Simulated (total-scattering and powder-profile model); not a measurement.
# How small crystallites broaden the lines of CaGa₂

CaGa₂, hexagonal, space group P6₃/mmc (No. 194), a = 4.443 Å and c = 7.388 Å (computed by DFT). The lines were simulated for X-rays of 0.7293 Å with everything equal but the crystallites: large ones, ones of 50 nm and 20 nm, and ones with a microstrain of 0.4 %. The left panel shows the shape that the simulation gives one line, without its neighbours; the right one shows the widths of all lines.

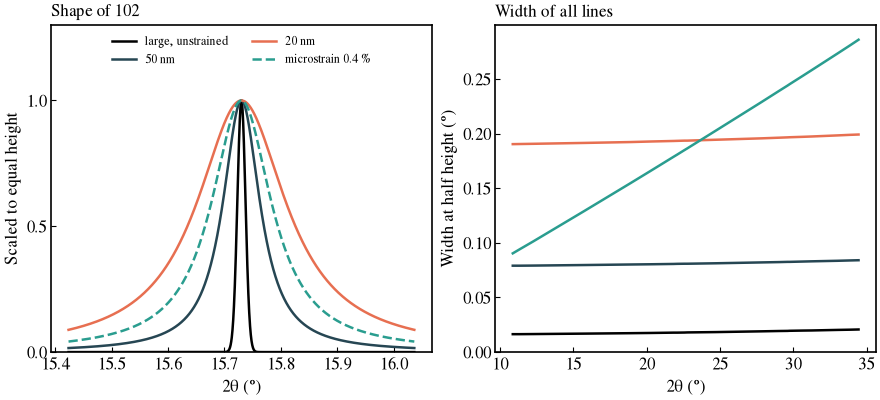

(102) at 15.7° is 0.017° wide for large, unstrained crystallites, which is the instrument's share, and 0.192° for crystallites of 20 nm. Scherrer's formula D = 0.9λ/(β cos θ), with the difference of 0.175° as β, gives 22 nm against the 20 nm put in; the two widths don't simply add, since the instrument's part is Gaussian and that of the size Lorentzian. Microstrain, a spread of the lattice constants, broadens lines by 4ε tan θ and so acts most at high angles (0.090° to 0.286° wide over this range at 0.4 %), while the size broadens them by 1/cos θ, nearly evenly at low angles. That difference tells the two apart. Whether CaGa₂ takes this structure at room conditions isn't tested here.
